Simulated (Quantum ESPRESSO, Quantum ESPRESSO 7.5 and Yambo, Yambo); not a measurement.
**A GW chain in Yambo: Sb (buckled honeycomb monolayer)**

How does a plane-wave GW calculation on Sb (buckled honeycomb monolayer) run from the first input to the gap?

Calculated with Quantum ESPRESSO 7.5 and Yambo 5.3.0; PBE and many-body steps on it, plane waves.

**The experiments to reproduce.**

- Gap 2.21 eV: optical gap from PL emission peak; photoluminescence, 355 nm excitation; monolayer (antimonene on antimony oxide after hydrogen reduction) (“Ultrathin high-κ antimony oxide single crystals”, 2020, pmc:7237679).

This is a report of a sequence of runs, with most program output left out.

## (1) The starting structure

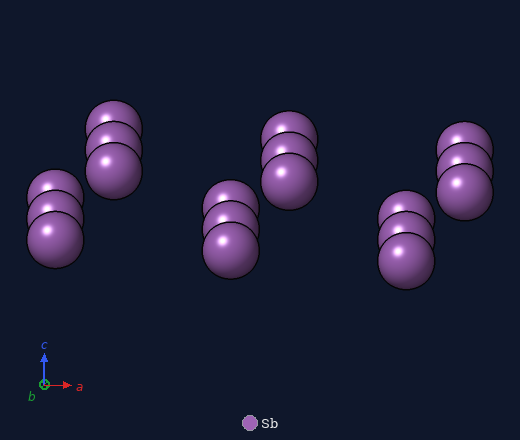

Start, viewed nearly edge on; antimony purple. 3×3×1 cells are drawn.

The cell holds 2 atoms: 2 Sb. Its edges and angles: a = 4.136 Å, b = 4.136 Å, c = 14.000 Å, α = 90.0°, β = 90.0°, γ = 120.0°. Vacuum lies along c.

The structure was relaxed with PBE. The runs that relaxed it are not among those shown. Spin-orbit coupling is left out unless a step names it.

## (2) Ground state

This step: Quantum ESPRESSO 7.5; DFT, PBE, plane waves, norm-conserving pseudopotentials.

The ground-state density comes first.

Input file pw.in:

```
&control
  calculation = 'scf'
  prefix = 'x'
  outdir = 'o'
  pseudo_dir = 'pseudo'
/
&system
  ibrav = 0
  nat = 2
  ntyp = 1
  ecutwfc = 88.0
  nbnd = 28
  force_symmorphic = .true.
/
&electrons
  conv_thr = 1e-10
  electron_maxstep = 80
  mixing_beta = 0.5
/
ATOMIC_SPECIES
  Sb 121.76 Sb.upf
CELL_PARAMETERS angstrom
  4.1361780822 -0.0000000001 0.0000000000
  -2.0680890411 3.5820352938 0.0000000000
  0.0000000000 0.0000000000 14.0000000000
ATOMIC_POSITIONS crystal
  Sb 0.3333333333 0.6666666667 0.4417690704
  Sb 0.6666666667 0.3333333333 0.5582309296
K_POINTS automatic
  9 9 1 0 0 0
```

On the command line:

```bash
$ OMP_NUM_THREADS=1 mpirun -n 8 pw.x -nk 8 -in pw.in > pw.out
```

Run time: 14 s. Hardware: 8 MPI ranks of Intel Xeon 6975P-C (Granite Rapids), shared host; peak memory 1.3 GiB.

Numbers from this step:

* total energy: -13766.5214 eV
* gap: 1.341 eV
* k of the valence top: 0, 0, 0
* k of the conduction bottom: 0, 0.3333, 0
* least direct gap: 1.566 eV

The gap is indirect, with the least direct gap 0.23 eV higher.

## (3) Bands along the symmetry lines

The cheap functional maps the bands first; the places of the edges decide which points the dearer methods must see.

Input file pw.in:

```
&control
  calculation = 'bands'
  prefix = 'x'
  outdir = 'o'
  pseudo_dir = 'pseudo'
/
&system
  ibrav = 0
  nat = 2
  ntyp = 1
  ecutwfc = 88.0
  nbnd = 29
  force_symmorphic = .true.
/
&electrons
  conv_thr = 1e-9
  electron_maxstep = 80
  diago_full_acc = .true.
  diago_thr_init = 5e-6
/
ATOMIC_SPECIES
  Sb 121.76 Sb.upf
CELL_PARAMETERS angstrom
  4.1361780822 -0.0000000001 0.0000000000
  -2.0680890411 3.5820352938 0.0000000000
  0.0000000000 0.0000000000 14.0000000000
ATOMIC_POSITIONS crystal
  Sb 0.3333333333 0.6666666667 0.4417690704
  Sb 0.6666666667 0.3333333333 0.5582309296
K_POINTS crystal
  25
  0.00000000 0.00000000 0.00000000 1
  0.06250000 0.00000000 0.00000000 1
  0.12500000 0.00000000 0.00000000 1
  0.18750000 0.00000000 0.00000000 1
  0.25000000 0.00000000 0.00000000 1
  0.31250000 0.00000000 0.00000000 1
  0.37500000 0.00000000 0.00000000 1
  0.43750000 0.00000000 0.00000000 1
  0.50000000 0.00000000 0.00000000 1
  0.47916667 0.04166667 0.00000000 1
  0.45833333 0.08333333 0.00000000 1
  0.43750000 0.12500000 0.00000000 1
  0.41666666 0.16666666 0.00000000 1
  0.39583333 0.20833333 0.00000000 1
  0.37500000 0.25000000 0.00000000 1
  0.35416666 0.29166666 0.00000000 1
  0.33333333 0.33333333 0.00000000 1
  0.29166666 0.29166666 0.00000000 1
  0.25000000 0.25000000 0.00000000 1
  0.20833333 0.20833333 0.00000000 1
  0.16666666 0.16666666 0.00000000 1
  0.12500000 0.12500000 0.00000000 1
  0.08333333 0.08333333 0.00000000 1
  0.04166667 0.04166667 0.00000000 1
  0.00000000 0.00000000 0.00000000 1
```

Run time: 7.3 s. Hardware: 8 MPI ranks; peak memory 1.2 GiB; 57 s of CPU time.

Numbers from this step:

```yaml
gap: 1.324 eV
k_of_the_valence_top: 0, 0, 0
k_of_the_conduction_bottom: 0.3125, 0, 0
least_direct_gap: 1.566 eV
```

The gap is 1.324 eV, −0.017 eV from the run before at this level.

Electronic bands along the path, in eV, zero at the top of the highest filled band:

```tsv
point	band 20	band 21	band 22	band 23	band 24	band 25	band 26	band 27
Γ	-6.25	-0.52	0.00	0.00	1.57	2.80	2.80	4.45
M	-7.73	-2.87	-1.52	-1.40	1.67	2.52	3.58	5.16
K	-8.42	-3.43	-1.74	-1.74	1.59	3.63	3.63	6.67
Γ	-6.25	-0.52	0.00	0.00	1.57	2.80	2.80	4.45
```

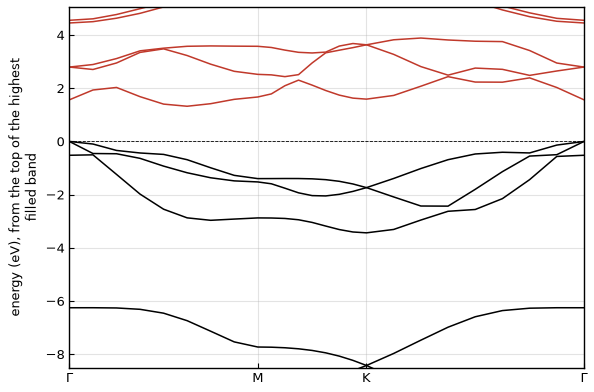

Electronic bands along the path; lines of filled and empty bands in two colours.

## (4) Empty states on the mesh, 6×6×1 mesh, 120 bands

The sums over transitions need many empty states on a uniform mesh; this step solves for them.

Input file pw.in:

```
&control
  calculation = 'nscf'
  prefix = 'x'
  outdir = 'o'
  pseudo_dir = 'pseudo'
/
&system
  ibrav = 0
  nat = 2
  ntyp = 1
  ecutwfc = 88.0
  nbnd = 120
  force_symmorphic = .true.
/
&electrons
  conv_thr = 1e-9
  electron_maxstep = 80
  diago_full_acc = .true.
  diago_thr_init = 5e-6
/
ATOMIC_SPECIES
  Sb 121.76 Sb.upf
CELL_PARAMETERS angstrom
  4.1361780822 -0.0000000001 0.0000000000
  -2.0680890411 3.5820352938 0.0000000000
  0.0000000000 0.0000000000 14.0000000000
ATOMIC_POSITIONS crystal
  Sb 0.3333333333 0.6666666667 0.4417690704
  Sb 0.6666666667 0.3333333333 0.5582309296
K_POINTS automatic
  6 6 1 0 0 0
```

On the command line:

```bash
$ OMP_NUM_THREADS=1 mpirun -n 8 pw.x -nk 4 -in pw.in > pw.out
```

Elapsed: 12 s, on 8 MPI ranks; peak memory 1.3 GiB.

Numbers from this step:

```
gap                                                           : 1.341 eV
k of the valence top                                          : 0, 0, 0
k of the conduction bottom                                    : 0, 0.3333, 0
least direct gap                                              : 1.566 eV
k points computed                                             : 7
lowest point of the top converged band, above the valence top : 34.24 eV
```

On this mesh the gap is 1.341 eV.

## (5) Conversion and set-up

This step: Yambo 5.3.0; conversion and set-up on PBE, plane waves, norm-conserving pseudopotentials.

The states are converted to the many-body program's format and the q mesh is built.

On the command line:

```bash
$ (cd o/x.save; p2y > p2y.log; mv SAVE ../..); yambo > setup.log
```

## (6) Screening and self-energy, 6×6×1 mesh, 120 bands, screening to 108.8 eV

G0W0 replaces the xc potential by the self-energy, built once from these orbitals. Only a window of levels is corrected, while the sums run over the empty bands that the input names.

This step: G0W0 on PBE, plane waves, norm-conserving pseudopotentials.

Input file gw1.in:

```
HF_and_locXC
gw0
dyson
ppa
em1d
rim_cut
rim_w
RandQpts= 3000000
RandGvec= 100 RL
CUTGeo= "slab z"
RandGvecW= 9 RL
EXXRLvcs= 88 Ry
VXCRLvcs= 352 Ry
Chimod= "HARTREE"
% BndsRnXp
 1 | 120 |
%
NGsBlkXp= 8 Ry
% LongDrXp
 1 | 1 | 0 |
%
% GbndRnge
 1 | 120 |
%
DysSolver= "n"
ExtendOut
PPAPntXp= 27.21138 eV
% QPkrange
 1 | 1 | 22 | 25 |
 3 | 3 | 22 | 25 |
%
```

On the command line:

```bash
$ OMP_NUM_THREADS=2 mpirun -n 4 yambo -F gw1.in -J gw1 -C gw1 > gw1.log
```

Numbers from this step:

```yaml
g0w0_gap_on_the_points_computed: 2.130 eV
starting_gap_on_the_mesh: 1.341 eV
k_of_the_valence_top: 0, 0, 0
k_of_the_conduction_bottom: 0, 0.3333, 0
least_direct_g0w0_gap_on_the_computed_points: 2.599 eV
z_at_the_valence_top: 0.7331
z_at_the_conduction_bottom: 0.7382
```

The gap on the mesh goes from 1.34 eV to 2.13 eV, a correction of +0.79 eV.

Limits: finite bands, cutoff and mesh; no spin-orbit coupling. v1 is the top filled band, c1 the lowest empty one. Levels before and after the correction, in eV, zero at the valence-band top of each column:

```tsv
	conduction bottom	valence top
Kohn-Sham	1.34	0.00
G0W0	2.13	0.00
```

```tsv
	level	energy (eV)
Kohn-Sham	Γ v2-v1	0.000
Kohn-Sham	Γ c1	1.566
Kohn-Sham	Γ c2	2.797
Kohn-Sham	(0 0.333 0) v2	-1.247
Kohn-Sham	(0 0.333 0) v1	-0.780
Kohn-Sham	(0 0.333 0) c1	1.341
Kohn-Sham	(0 0.333 0) c2	3.122
G0W0	Γ v2-v1	0.000
G0W0	Γ c1	2.599
G0W0	Γ c2	3.850
G0W0	(0 0.333 0) v2	-1.367
G0W0	(0 0.333 0) v1	-0.976
G0W0	(0 0.333 0) c1	2.130
G0W0	(0 0.333 0) c2	3.982
```

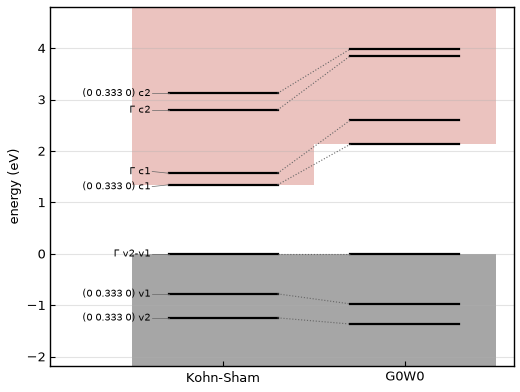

Levels before and after the correction. Shaded: valence and conduction bands.

## (7) Where the time went

Times are wall times on the hardware named with each run, good to a factor of about two.

```tsv
step	time	memory (GiB)
ground state	14 s	1.3
bands along the symmetry lines	7.3 s	1.2
empty states on the mesh	12 s	1.3
```

## (8) What came out

```json
{
  "PBE gap": "1.32 eV, indirect",
  "G0W0 gap on the mesh": "2.13 eV",
  "GW settings": "6×6×1 mesh, 120 bands, screening to 108.8 eV, Godby-Needs plasmon pole",
  "known limits": "not at the basis limit; no spin-orbit coupling"
}
```

**Reading.** G0W0 moves the gap on the mesh from 1.34 eV to 2.13 eV (+0.79 eV), with Z of 0.73 and 0.74 at the edges. Only 2 of the mesh's irreducible points were corrected, so a valley elsewhere could overtake. The dearest step here is «screening and self-energy». Against experiment, by G0W0@PBE: the direct gap of 2.60 eV lies +0.39 eV from the measured 2.21 eV (exciton, 2020). An exciton line or allowed optical edge lies below the quasiparticle gap by the binding energy; a forbidden edge can push the onset above it. The computed sheet is free-standing; a substrate or cover screens it further and lowers both gap and binding, while the exciton line moves little. The calculation has static nuclei and no excitons; a measured gap holds zero-point and thermal motion, which mostly lowers it. Bands and cutoff are finite, so the gap is not at the basis limit. The miss can reach some tenths of an eV and take either sign; the mesh is an error of its own. In the G0W0 run levels were corrected at 2 k points alone, so a gap called «on the mesh» is the least over those, and an edge elsewhere would be missed. The many-body steps are scalar-relativistic: spin-orbit coupling is not in them.

[Paths, hosts, dates, memory and timing lines, banners, echoed tables and standing remarks are left out of the program output.]

[Logs are printed without paths, hosts, clocks, repeated set-up lines and the standing remarks that a program may print on its own settings, such as how far it seeks lower states.]

[Runs of the session that timed out or met a known fault of the program may be left out.]

[Hosts, paths, dates, database ids (printed as entryN), source tags and the programs' standing remarks are cut or masked in the printed files.]
